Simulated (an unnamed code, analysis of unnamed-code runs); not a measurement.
# monolayer AlClO with V_Al-H2, part 3 of 3

Question: what does V_Al-H2 cost in monolayer AlClO, which spin state does it take, and where do its states lie against the vacuum level? Model: a cell of 96 host atoms with 1 Al taken out and 2 H put in, with vacuum above and below.

unnamed code; plane-wave PAW DFT, PBEsol; supercells relaxed in a periodic cell with vacuum, the primitive cell and the final single points with the Coulomb interaction cut along the normal.

So far. Step 4 (Band edges against the vacuum level): The band edges were searched for over the zone, on the density of this mesh. The valence top lies 7.84 eV and the conduction bottom 1.95 eV below the vacuum level: a gap of 5.89 eV. Step 5 (Relaxing the neutral defect): With the common shift of the atoms taken out, the largest displacement is 0.78 Å, and the sheet with its defect is 0.07 Å thicker than the perfect one.

## Step 6: Energies and states on the vacuum scale

Level of this step: plane-wave PAW DFT, PBEsol, Coulomb cut-off along the normal; single point of a defect in a monolayer on the structure relaxed with PBEsol (unnamed code).

Single points with the cut-off give energies without the images along the normal, and levels against the vacuum; the images in the plane remain.

The cell differs from the one that the last finished run ended in (c 19.000 → 37.000 Å).

q0_M1.point.pbesol/input.yaml

```yaml
crystal:
  lattice:
    - [14.54964073, 0.0, 0.0]
    - [0.0, 12.5550175, 0.0]
    - [0.0, 0.0, 37.0]
  atoms:
    - { symbol: Al, position: [-3.293e-05, 9.39e-05, 0.52175927] }
    - { symbol: Al, position: [0.12480887, 0.12484295, 0.47706493] }
[... 38 atom lines left out ...]
    - { symbol: O, position: [0.37287822, 0.50004058, 0.51144808] }
[... 18 atom lines left out ...]
    - { symbol: O, position: [0.49995718, 0.35875076, 0.4862481] }
[... 3 atom lines left out ...]
    - { symbol: O, position: [0.62704139, 0.50005004, 0.51146506] }
    - { symbol: O, position: [0.49996274, 0.64142536, 0.48631767] }
[... 30 atom lines left out ...]
    - { symbol: H, position: [0.41723067, 0.49960628, 0.53162088] }
    - { symbol: H, position: [0.58275451, 0.49972281, 0.53166125] }
  periodic: [true, true, false]
basis:
  ecutwfc: 420
  xc_grid: 2
hamiltonian:
  xc: pbesol
kpoints:
  mp_grid: { grid: [1, 1, 1] }
magnetization:
  spin_polarized: true
  initial_magnetization: 1
  spin_locking: { lock_magnetization: hard }
scf:
  occupations: { method: fixed }
  max_iter: 60
output:
  forces: true
  eigenvalues: true
  eigenstates: { localisation: true }
  populations: true
  band_densities: [{ bands: [v1, v1] }, { bands: [c1, c1] }]
  write_density: true
  write_potential: true
  volumetric_format: npy
checkpoint:
  write: "../q0_M1.point.pbesol.run"
  compress: false
  write_wavefunctions: false
  write_every: 100000
```

Started as:

```bash
> dft run input.yaml --threads 4 --pin off --max-ram 10362MiB --backend cpu --events-out ev --progress --plain --runs-dir out
```

Numbers of over 12 decimals in the logs are rounded to 6 here.

What it wrote:

```text
[...]
Crystal: 97 atoms, lattice volume = 6758.827 Å³
Basis set: ecut = 420 eV, 132107 PW (Γ), exchange–correlation on 200×180×500 points (8 copies of the dense FFT grid, shifted against one another)
Bands: 353, of which v1, the nominal top of the filled ones, is band 256 counted from 1 (255 counted from 0)
Symmetry: 1 space group operations
[...]
k-points: 1
[...]
Starting moments: Σ|m| = 1 μB on 97 of 97 sites
[...]
SCF iter   1: F=—  HF=-68380.657872 eV  |F-HF|=—  |Δ(HF+E_count)|=         —  Δρ=2.47e-2 (↑2.43e-2 ↓2.47e-2)  dr2=1.71e2  dr2_m=1.47e-1  M=1.000 μB ∫|m|=1.034 μB  β_m=0.30  ethr=3.10e-3  ⟨swp⟩=8.0  Hψ=3794  notcnv=0  defer=186
[...]
SCF iter  15: F=-68328.356682 eV  HF=-68328.356682 eV  |F-HF|=1.16e-10  |Δ(HF+E_count)|=   6.23e-9  Δρ=1.31e-7 (↑7.60e-8 ↓1.31e-7)  dr2=1.43e-9  dr2_m=4.42e-10  M=1.000 μB ∫|m|=1.080 μB  ethr=1.00e-12  ⟨swp⟩=10.5  Hψ=4698  notcnv=0
SCF 1 converged in 15 iterations: F = -68328.356682 eV  dr2 = 1.43e-9
[...]
SCF converged after 15 iterations
[...]
Magnetization: 1.0000 μB (256.0000 up, 255.0000 down)
Absolute magnetization: 1.0800 μB (∫|ρ↑−ρ↓|, with the PAW one-centre terms)
[...]
Per-site moments (μB) at R_I (Å): [(-8.202671199160809e-8, 0.767013), (-1.4653131572099627e-6, 0.768777), (8.475285403951637e-5, 0.947817), [... 94 left out ...]
Free energy (F): -68328.356682 eV
[...]
Internal energy: -68328.356682 eV  (E = F + TS)
E sigma→0 (E₀):  -68328.356682 eV
Fermi energy:    -7.808070 (↑ -7.809959, ↓ -7.808070) eV
[...]
--- Forces (eV/Å), atoms counted from 1 ---
  atom   1  Al    -0.00014329     0.00076869     0.00205845
  atom   2  Al     0.00107788     0.00194482    -0.00149796
  [... 30 atoms left out ...]
  atom  33  Cl     0.00031330    -0.00286175     0.00030304
  [... 5 atoms left out ...]
  atom  39  Cl    -0.00019351     0.00168916     0.00018409
  [... 1 atom left out ...]
  atom  41  O     -0.00162886    -0.00190514     0.00012285
  [... 14 atoms left out ...]
  atom  56  Al     0.00094986    -0.00113958    -0.00014715
  [... 3 atoms left out ...]
  atom  60  O     -0.00098179     0.00064854     0.00161905
  atom  61  Al     0.00019207     0.00067199    -0.00011080
  [... 2 atoms left out ...]
  atom  64  O      0.00508374    -0.00013024     0.00280941
  atom  65  O      0.00073697    -0.00080441     0.00091513
  [... 30 atoms left out ...]
  atom  96  H      0.00499676     0.00165233     0.00321243
  atom  97  H     -0.00674633     0.00042625     0.00158881
  max |Σ_I F_I| component: 1.77e-5 eV/Å
--- Band table (eV) ---
[...]
° read free of the cell's end (the report's vacuum.weakly_bound_levels)
  °? not known for the slab's own: over its row's bound_up_to_ev there, or no deeper under its free states than its continued_xc_part_ev in size
--- Löwdin populations: 97 sites ---
  site symbol       q [e]    m [muB]
     0     Al      1.8812    -0.0000
     1     Al      1.8797    -0.0000
  [... 30 atoms left out ...]
    32     Cl      7.1808     0.3167
  [... 5 atoms left out ...]
    38     Cl      7.1772     0.3239
  [... 1 atom left out ...]
    40      O      6.6787    -0.0011
  [... 14 atoms left out ...]
    55     Al      1.8784    -0.0006
  [... 3 atoms left out ...]
    59      O      6.8442     0.0208
    60     Al      1.8783    -0.0006
  [... 2 atoms left out ...]
    63      O      6.6787    -0.0011
    64      O      6.8439     0.0216
  [... 30 atoms left out ...]
    95      H      0.6102    -0.0020
    96      H      0.6102    -0.0020
  spilling = 0.008236 (of n_electrons = 511.000000)
--- Band densities, each state counted as filled ---
  window                                       electrons  max residual (eV)  cut levels
  bands: [v1, v1]                    1.000000 + 1.000000             1.8e-4           0
  bands: [c1, c1]                    1.000000 + 1.000000             2.3e-4           0
```

Wall time 5.5 min (4 threads of Arm Neoverse V1, shared host); peak memory 7.8 GiB.

With the cut-off the largest force on the relaxed structure is 0.010 eV/Å, so the structure stays at rest.

From eigenstates.tsv, first k-point; energies on the run's zero. The participation number counts the atoms that a state is spread over, of 97; bands count from 0.

```csv
spin,band,energy (eV),occupation,participation,largest share on,share
down,249,-8.011,1.00,13.0,Cl34,0.12
down,250,-7.999,1.00,12.9,Cl58,0.11
down,251,-7.968,1.00,8.9,O65,0.20
down,252,-7.870,1.00,13.6,O60,0.14
down,253,-7.856,1.00,17.1,Cl39,0.07
down,254,-7.808,1.00,16.8,Cl58,0.08
down,255,-7.600,0.00,4.8,Cl39,0.29
down,256,-1.948,0.00,89.9,Cl27,0.02
down,257,-1.010,0.00,21.4,Al49,0.10
down,258,-0.987,0.00,73.5,Cl16,0.02
down,259,-0.976,0.00,27.7,Cl16,0.05
up,250,-8.023,1.00,9.4,O60,0.19
up,251,-8.018,1.00,12.7,Cl46,0.12
up,252,-8.002,1.00,13.1,Cl58,0.11
up,253,-7.881,1.00,16.7,Cl74,0.08
up,254,-7.874,1.00,12.6,O60,0.14
up,255,-7.810,1.00,16.9,Cl58,0.08
up,256,-1.953,0.00,89.9,Cl27,0.02
up,257,-1.063,0.00,15.1,Al49,0.13
up,258,-0.990,0.00,71.1,Cl16,0.02
up,259,-0.976,0.00,27.8,Cl16,0.05
up,260,-0.943,0.00,25.0,Al19,0.08
```

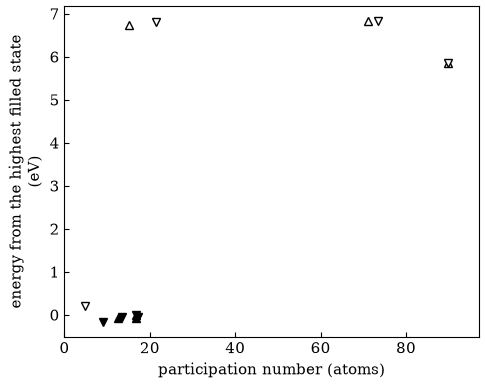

States next to the filling edge at the first k-point: energy against spread. Filled marks are occupied, open marks empty; triangles up and down are the spins.

Under PBEsol at the zone centre alone, the highest filled state is spin down, spread over 17 of 97 atoms, and the lowest empty one, 0.21 eV above it, is spin down, spread over 5 of 97 atoms.

Valence electrons by atom (Löwdin), nearest atoms first, with the excess over far atoms of the same element, which can also hold differences between inequivalent host sites (the log counts sites from 0):

```csv
atom,distance from the centre (Å),electrons,excess
H96,1.36,0.610,-
H97,1.36,0.610,-
O64,1.85,6.679,-0.128
O41,1.85,6.679,-0.128
O60,2.06,6.844,0.038
O65,2.06,6.844,0.037
Cl33,2.58,7.181,0.002
Cl39,2.59,7.177,-0.002
```

The largest moments in the atoms' spheres: Cl39 0.24, Cl33 0.24, Cl45 0.13, Cl27 0.12, O65 0.02, O60 0.02 μB.

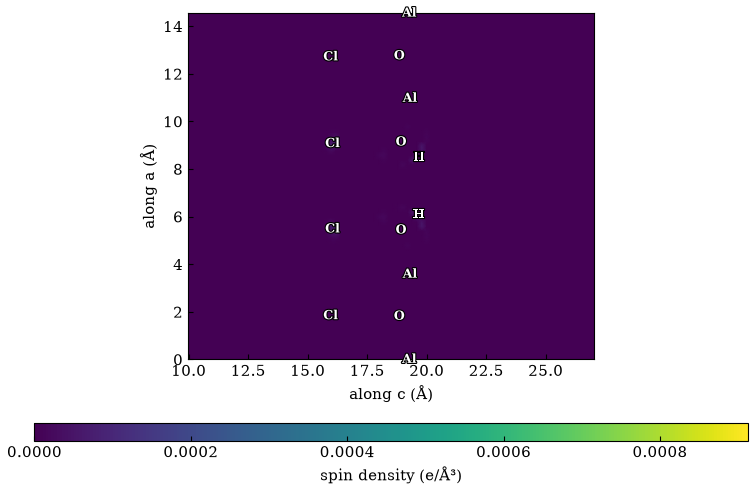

Spin density in the ca plane at fractional y = 0.500, through the centre, with atoms of Al and Cl and O and H within 0.45 Å of it. The far vacuum is left out of the map.

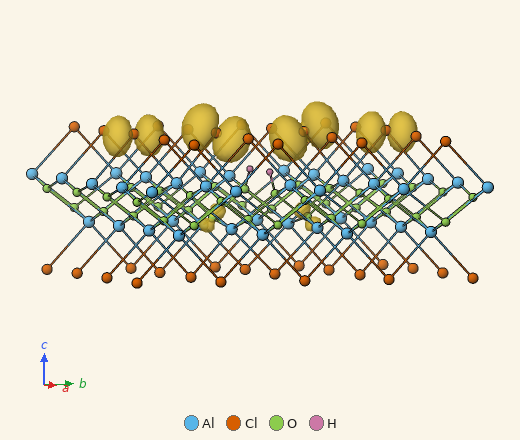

Surface of spin density = 0.021 e/Å³, which holds about 70 % of the integral of its size.

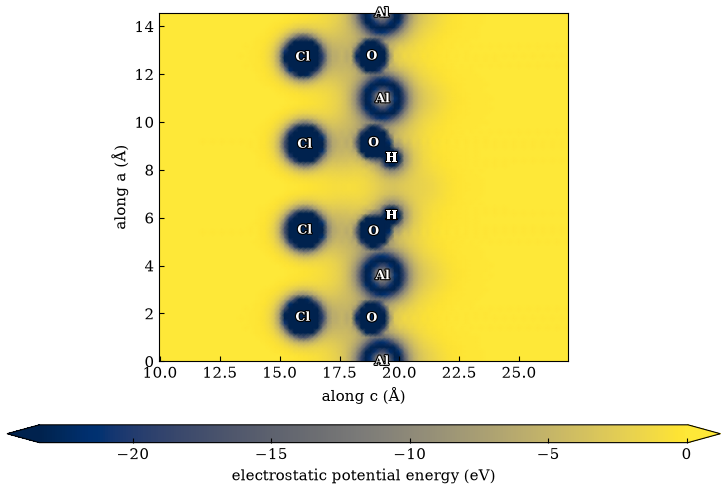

Electrostatic potential energy in the ca plane at fractional y = 0.500, through the centre, with atoms of Al and Cl and O and H within 0.45 Å of it. With pseudopotentials it is smooth inside the atoms' cores, unlike the true potential. The far vacuum is left out of the map.

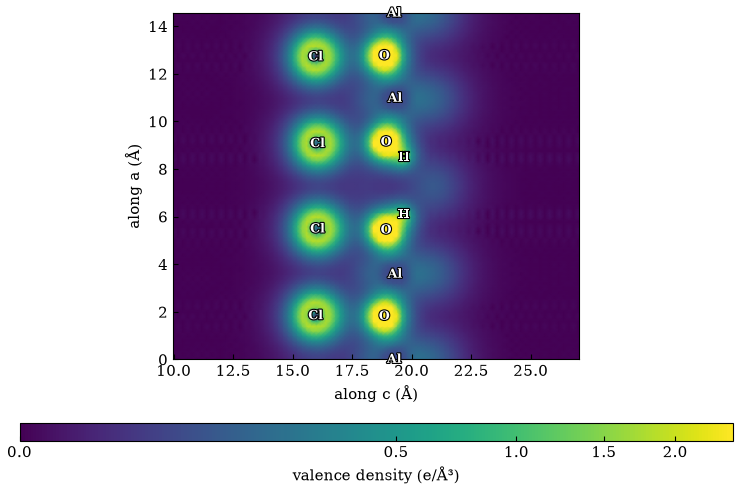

Valence density in the ca plane at fractional y = 0.500, through the centre, with atoms of Al and Cl and O and H within 0.45 Å of it. It is the smooth field of the valence electrons, not physical close to the nuclei. The colour scale is stretched toward low values. The far vacuum is left out of the map.

Formation energy from total energies, with Al (fcc) and H (H2 molecule) as references:

```csv
total moment (μB),formation energy (eV)
1,5.03
```

## Step 7: What came out

| Item | Value |
| --- | --- |
| valence top of the perfect sheet below vacuum | 7.84 eV |
| gap of the perfect sheet (PBEsol) | 5.89 eV |
| largest displacement, common shift taken out | 0.78 Å |
| atoms nearest to the centre | H 1.36, H 1.36, O 1.85, O 1.85, O 2.06, O 2.06 Å |
| formation energy, elements as references (PBEsol) | 5.03 eV |
| moment of the lowest state among those obtained | 1 μB |

**Reading.** Under PBEsol the neutral defect costs 5.03 eV against the perfect sheet and the elements' reference phases, with the moment held at 1 μB, the only one obtained. What this leaves open: the images lie 12.6 Å apart in the plane; semilocal functionals make the gap too small and spread bound carriers; Kohn–Sham levels are not transition levels, and excitons, strong in sheets, are left out; a free-standing sheet, no substrate.

[Logs are printed without paths, hosts, clocks, repeated set-up lines and the standing remarks that a program may print on its own settings, such as how far it seeks lower states.]

[Hosts, paths, dates, database ids (printed as entryN), source tags and the programs' standing remarks are cut or masked in the printed files.]

[Maps of the electrostatic potential energy from the unnamed code leave out the sawtooth potential of an applied field or a dipole correction, so their vacuum need not be flat.]
